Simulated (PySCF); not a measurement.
C2H7In: energy and gradient calculation

- system: C2H7In
- method: PBE/3-21G, RKS (PySCF 2.14.0)

The geometry comes from this level: GFN2-xTB.

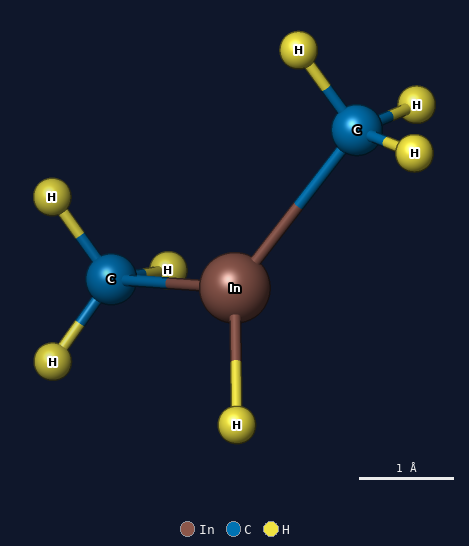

**Figure 1.** The structure as given in the input (ball-and-stick view, seen at a tilt). Sticks mark near contacts.

## The input (calc.py)
```python
import pyscf.grad
from pyscf import gto, dft

mol = gto.Mole()
mol.atom = [
    ('In', (-0.402190, -0.685650, -0.001670)),
    ('C', (1.827360, -0.751870, -0.001130)),
    ('H', (2.194600, -0.286400, 0.913930)),
    ('H', (2.196810, -0.176180, -0.850200)),
    ('H', (2.211200, -1.768700, -0.063090)),
    ('C', (-1.552800, 1.223260, 0.002850)),
    ('H', (-1.351290, 1.762880, -0.922330)),
    ('H', (-1.212620, 1.834390, 0.839180)),
    ('H', (-2.624680, 1.055030, 0.093490)),
    ('H', (-1.286390, -2.206770, -0.011030)),
]
mol.charge = 0
mol.basis = '3-21g'
mol.spin = 0
mol.max_memory = 1860
mol.verbose = 4
mol.build()

ks = dft.RKS(mol)
ks.xc = 'pbe'
ks.conv_tol = 1e-10
ks.grids.level = 5
ks.kernel()
if not ks.converged:
    ks = ks.newton().run(ks.mo_coeff, ks.mo_occ)

e_tot = ks.e_tot
print('E(%s) = %.9f' % ('PBE', e_tot))
grad = ks.Gradients().kernel()
ks.analyze()
```

Run on 1 thread of Intel Xeon @ 2.50GHz (Skylake/Cascade Lake), 189 GiB of memory available, shared host.

Launched with:
```bash
OMP_NUM_THREADS=1 python calc.py
```

## The program's output
```
PySCF version 2.14.0

[INPUT] num. atoms = 10
[INPUT] num. electrons = 68
[INPUT] charge = 0
[INPUT] spin (= nelec alpha-beta = 2S) = 0
[INPUT] symmetry False subgroup None
[INPUT] Mole.unit = angstrom
[INPUT] Symbol           X                Y                Z      unit          X                Y                Z       unit  Magmom
[INPUT]  1 In    -0.402190000000  -0.685650000000  -0.001670000000 AA   -0.760028950039  -1.295690717308  -0.003155842628 Bohr   0.0
[INPUT]  2 C      1.827360000000  -0.751870000000  -0.001130000000 AA    3.453209930985  -1.420828381277  -0.002135390521 Bohr   0.0
[INPUT]  3 H      2.194600000000  -0.286400000000   0.913930000000 AA    4.147192952970  -0.541217562075   1.727077397024 Bohr   0.0
[INPUT]  4 H      2.196810000000  -0.176180000000  -0.850200000000 AA    4.151369247706  -0.332931948626  -1.606645151105 Bohr   0.0
[INPUT]  5 H      2.211200000000  -1.768700000000  -0.063090000000 AA    4.178562406638  -3.342358596518  -0.119222821199 Bohr   0.0
[INPUT]  6 C     -1.552800000000   1.223260000000   0.002850000000 AA   -2.934366726225   2.311626379135   0.005385719455 Bohr   0.0
[INPUT]  7 H     -1.351290000000   1.762880000000  -0.922330000000 AA   -2.553568014864   3.331360390473  -1.742951096470 Bohr   0.0
[INPUT]  8 H     -1.212620000000   1.834390000000   0.839180000000 AA   -2.291519693170   3.466494705641   1.585820369213 Bohr   0.0
[INPUT]  9 H     -2.624680000000   1.055030000000   0.093490000000 AA   -4.959926364623   1.993717753200   0.176670495386 Bohr   0.0
[INPUT] 10 H     -1.286390000000  -2.206770000000  -0.011030000000 AA   -2.430924789379  -4.170190919906  -0.020843679154 Bohr   0.0

nuclear repulsion = 242.151542773738
number of shells = 37
number of NR pGTOs = 132
number of NR cGTOs = 63
basis = 3-21g
ecp = {}

******** <class 'pyscf.dft.rks.RKS'> ********
method = RKS
initial guess = minao
damping factor = 0
level_shift factor = 0
DIIS = <class 'pyscf.scf.diis.CDIIS'>
diis_start_cycle = 1
diis_space = 8
diis_damp = 0
SCF conv_tol = 1e-10
SCF conv_tol_grad = None
SCF max_cycles = 50
direct_scf = True
direct_scf_tol = 1e-13
XC library pyscf.dft.libxc version 7.0.0
    S. Lehtola, C. Steigemann, M. J.T. Oliveira, and M. A.L. Marques.,  SoftwareX 7, 1–5 (2018)
XC functionals = pbe
    J. P. Perdew, K. Burke, and M. Ernzerhof.,  Phys. Rev. Lett. 77, 3865 (1996)
    J. P. Perdew, K. Burke, and M. Ernzerhof.,  Phys. Rev. Lett. 78, 1396 (1997)
    J. P. Perdew, K. Burke, and M. Ernzerhof.,  Phys. Rev. Lett. 77, 3865 (1996)
    J. P. Perdew, K. Burke, and M. Ernzerhof.,  Phys. Rev. Lett. 78, 1396 (1997)
radial grids:
    Treutler-Ahlrichs [JCP 102, 346 (1995); DOI:10.1063/1.469408] (M4) radial grids

becke partition: Becke, JCP 88, 2547 (1988); DOI:10.1063/1.454033
pruning grids: <function nwchem_prune>
grids dens level: 5
symmetrized grids: False
atomic radii adjust function: <function treutler_atomic_radii_adjust>
small_rho_cutoff = 0
Set gradient conv threshold to 1e-05
Initial guess from minao.
tot grids = 298064
init E= -5784.67753576339
  HOMO = -0.313765259638137  LUMO = -0.110509418197109  gap/eV = 5.53087
cycle= 1 E= -5796.41898779449  delta_E= -11.7  |g|= 0.582  |ddm|= 2.66
  HOMO = -0.125558751158487  LUMO = -0.0573186178087075  gap/eV = 1.85691
cycle= 2 E= -5796.25458253464  delta_E= 0.164  |g|= 0.916  |ddm|= 1.61
  HOMO = -0.208889886303105  LUMO = -0.0609668944086239  gap/eV = 4.02519
cycle= 3 E= -5796.51209300726  delta_E= -0.258  |g|= 0.0566  |ddm|=  1.1
  HOMO = -0.208498765423489  LUMO = -0.0641058701519333  gap/eV = 3.92913
cycle= 4 E= -5796.51361044263  delta_E= -0.00152  |g|= 0.0169  |ddm|= 0.158
  HOMO = -0.209352606605473  LUMO = -0.0641925159558883  gap/eV = 3.95001
cycle= 5 E= -5796.51378448256  delta_E= -0.000174  |g|= 0.00172  |ddm|= 0.0395
  HOMO = -0.209029431091973  LUMO = -0.0637926388675332  gap/eV = 3.95209
cycle= 6 E= -5796.51378578698  delta_E= -1.3e-06  |g|= 0.000488  |ddm|= 0.00497
  HOMO = -0.209065200241014  LUMO = -0.063850011389216  gap/eV = 3.95151
cycle= 7 E= -5796.51378585415  delta_E= -6.72e-08  |g|= 0.000313  |ddm|= 0.001
  HOMO = -0.2090734562596  LUMO = -0.0638608295931427  gap/eV = 3.95144
cycle= 8 E= -5796.51378588311  delta_E= -2.9e-08  |g|= 3.3e-05  |ddm|= 0.00039
  HOMO = -0.209076202882435  LUMO = -0.063860088899985  gap/eV = 3.95153
cycle= 9 E= -5796.51378588352  delta_E= -4.09e-10  |g|= 1.22e-06  |ddm|= 4.62e-05
  HOMO = -0.209076299682985  LUMO = -0.0638600531538305  gap/eV = 3.95154
cycle= 10 E= -5796.51378588352  delta_E= -6.37e-12  |g|= 2.59e-07  |ddm|= 3.52e-06
  HOMO = -0.209076302402228  LUMO = -0.0638600415497148  gap/eV = 3.95154
```

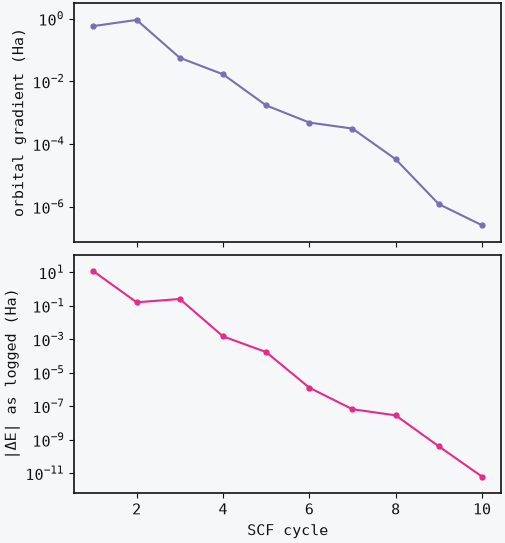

**Figure 2.** Convergence of the self-consistent field: orbital gradient and size of the energy change against the SCF cycle. The residual falls almost steadily, with no more than small rises.

```
Extra cycle  E= -5796.51378588353  delta_E= -8.19e-12  |g|= 2e-07  |ddm|= 8.97e-07
converged SCF energy = -5796.51378588353
E(PBE) = -5796.513785884

******** <class 'pyscf.grad.rks.Gradients'> for <class 'pyscf.dft.rks.RKS'> ********
unit = Eh/Bohr
grid_response = False
--------------- RKS gradients ---------------
         x                y                z
0 In    -0.0064331338    -0.0100957241     0.0001882467
1 C     0.0171952775    -0.0020040554     0.0002096772
2 H    -0.0040940987    -0.0042307104    -0.0073720016
3 H    -0.0042116741    -0.0050471126     0.0066197764
4 H    -0.0012050663     0.0085282500     0.0004905167
5 C    -0.0098694122     0.0142627255    -0.0008151932
6 H    -0.0015398844    -0.0056373779     0.0076871847
7 H    -0.0023893208    -0.0063831262    -0.0064013330
8 H     0.0079486819     0.0028790710    -0.0006032642
9 H     0.0045978867     0.0077311900    -0.0000035537
----------------------------------------------
**** SCF Summaries ****
Total Energy =                       -5796.513785883532364
Nuclear Repulsion Energy =             242.151542773738385
One-electron Energy =                -8484.562045959495663
Two-electron Energy =                 2445.896717302224260
Two-electron Coulomb Energy =         2614.832240070157695
DFT Exchange-Correlation Energy =     -168.935522767933293
HOMO-LUMO gap [eV] =                     3.951535730438738
**** MO energy ****
MO #1   energy= -978.661846726032  occ= 2
MO #2   energy= -143.497016577281  occ= 2
MO #3   energy= -133.544970866067  occ= 2
MO #4   energy= -133.543846926152  occ= 2
MO #5   energy= -133.543555152076  occ= 2
MO #6   energy= -27.1620592125125  occ= 2
MO #7   energy= -23.0265635912365  occ= 2
MO #8   energy= -23.02042970323    occ= 2
MO #9   energy= -23.0199512808359  occ= 2
MO #10  energy= -15.9868340775459  occ= 2
MO #11  energy= -15.9845005137716  occ= 2
MO #12  energy= -15.9844845318583  occ= 2
MO #13  energy= -15.9817791688952  occ= 2
MO #14  energy= -15.9813805416514  occ= 2
MO #15  energy= -9.80757810307093  occ= 2
MO #16  energy= -9.8073163602803   occ= 2
MO #17  energy= -4.05464842617824  occ= 2
MO #18  energy= -2.72271694590891  occ= 2
MO #19  energy= -2.71042347289691  occ= 2
MO #20  energy= -2.70790658754737  occ= 2
MO #21  energy= -0.717524091930378 occ= 2
MO #22  energy= -0.710115788902943 occ= 2
MO #23  energy= -0.708737443427906 occ= 2
MO #24  energy= -0.706101280530604 occ= 2
MO #25  energy= -0.706044081978055 occ= 2
MO #26  energy= -0.59546094494905  occ= 2
MO #27  energy= -0.589748862551343 occ= 2
MO #28  energy= -0.340790462318007 occ= 2
MO #29  energy= -0.339982309185899 occ= 2
MO #30  energy= -0.33597568410921  occ= 2
MO #31  energy= -0.335391930287683 occ= 2
MO #32  energy= -0.327975270799012 occ= 2
MO #33  energy= -0.218288542366411 occ= 2
MO #34  energy= -0.209076302402228 occ= 2
MO #35  energy= -0.0638600415497148 occ= 0
MO #36  energy= -0.00226084385582936 occ= 0
MO #37  energy= 0.0406088171098657 occ= 0
MO #38  energy= 0.0860406268564247 occ= 0
MO #39  energy= 0.113529803735569  occ= 0
MO #40  energy= 0.140932134982912  occ= 0
MO #41  energy= 0.145330801216273  occ= 0
MO #42  energy= 0.169837396779506  occ= 0
MO #43  energy= 0.170054529198048  occ= 0
MO #44  energy= 0.180586165394644  occ= 0
MO #45  energy= 0.21321820332185   occ= 0
MO #46  energy= 0.221380162958376  occ= 0
MO #47  energy= 0.276289187674278  occ= 0
MO #48  energy= 0.298075323849615  occ= 0
MO #49  energy= 0.668554836370752  occ= 0
MO #50  energy= 0.728341713472898  occ= 0
MO #51  energy= 0.746142551517468  occ= 0
MO #52  energy= 0.763389310653224  occ= 0
MO #53  energy= 0.78169903983035   occ= 0
MO #54  energy= 0.80466263086797   occ= 0
MO #55  energy= 1.0033445130432    occ= 0
MO #56  energy= 1.00712601089878   occ= 0
MO #57  energy= 1.01211666174651   occ= 0
MO #58  energy= 1.01287670779869   occ= 0
MO #59  energy= 1.03410663205785   occ= 0
MO #60  energy= 1.056032737543     occ= 0
MO #61  energy= 1.1150121357249    occ= 0
MO #62  energy= 1.63390014600827   occ= 0
MO #63  energy= 1.64231085538837   occ= 0
 ** Mulliken pop on meta-lowdin orthogonal AOs  **
 ** Mulliken pop  **
pop of  0 In 1s           2.00000
pop of  0 In 2s           1.99997
pop of  0 In 3s           1.99979
pop of  0 In 4s           1.99940
pop of  0 In 5s           1.15474
pop of  0 In 6s           0.00183
pop of  0 In 2px          1.99999
pop of  0 In 2py          1.99999
pop of  0 In 2pz          1.99999
pop of  0 In 3px          1.99988
pop of  0 In 3py          1.99989
pop of  0 In 3pz          1.99986
pop of  0 In 4px          1.99966
pop of  0 In 4py          1.99964
pop of  0 In 4pz          1.99943
pop of  0 In 5px          0.60437
pop of  0 In 5py          0.67089
pop of  0 In 5pz          0.07238
pop of  0 In 6px          0.00743
pop of  0 In 6py          0.00698
pop of  0 In 6pz          0.00050
pop of  0 In 3dxy         1.99985
pop of  0 In 3dyz         1.99998
pop of  0 In 3dz^2        1.99988
pop of  0 In 3dxz         1.99996
pop of  0 In 3dx2-y2      1.99983
pop of  0 In 4dxy         1.99608
pop of  0 In 4dyz         1.99960
pop of  0 In 4dz^2        1.99503
pop of  0 In 4dxz         1.99925
pop of  0 In 4dx2-y2      1.99622
pop of  1 C 1s            1.99941
pop of  1 C 2s            1.06734
pop of  1 C 3s            0.00159
pop of  1 C 2px           1.23329
pop of  1 C 2py           1.11246
pop of  1 C 2pz           1.10310
pop of  1 C 3px           0.00295
pop of  1 C 3py           0.00174
pop of  1 C 3pz           0.00179
pop of  2 H 1s            0.88234
pop of  2 H 2s            0.00836
pop of  3 H 1s            0.88280
pop of  3 H 2s            0.00837
pop of  4 H 1s            0.88177
pop of  4 H 2s            0.00867
pop of  5 C 1s            1.99941
pop of  5 C 2s            1.06693
pop of  5 C 3s            0.00159
pop of  5 C 2px           1.13788
pop of  5 C 2py           1.20805
pop of  5 C 2pz           1.10346
pop of  5 C 3px           0.00197
pop of  5 C 3py           0.00272
pop of  5 C 3pz           0.00179
pop of  6 H 1s            0.88173
pop of  6 H 2s            0.00840
pop of  7 H 1s            0.88281
pop of  7 H 2s            0.00838
pop of  8 H 1s            0.88166
pop of  8 H 2s            0.00867
pop of  9 H 1s            1.10569
pop of  9 H 2s            0.00061
 ** Mulliken atomic charges  **
charge of    0In =      0.49772
charge of    1C =     -0.52367
charge of    2H =      0.10930
charge of    3H =      0.10883
charge of    4H =      0.10956
charge of    5C =     -0.52380
charge of    6H =      0.10988
charge of    7H =      0.10881
charge of    8H =      0.10968
charge of    9H =     -0.10630
Dipole moment(X, Y, Z, Debye):  0.42586,  0.75565,  0.01044
```

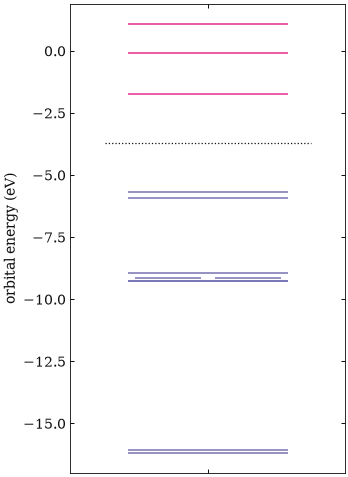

**Figure 3.** Orbital energies near the frontier; the dotted line parts filled from empty levels, and levels within 0.02 eV of each other stand side by side. Highest filled −5.69 eV, lowest empty −1.74 eV, 3.95 eV apart.

## Results in brief

| quantity | value |
| --- | --- |
| outcome | converged |
| total energy | −5796.513786 hartree |
| basis functions | 63 |
| largest force | 0.893 eV/Å |
| HOMO | −5.69 eV |
| LUMO | −1.74 eV |
| dipole moment | 0.87 D |
| wall time | 40 s |
| peak memory | 0.63 GiB |

Also noted for this run: no relativistic term for heavy atoms.
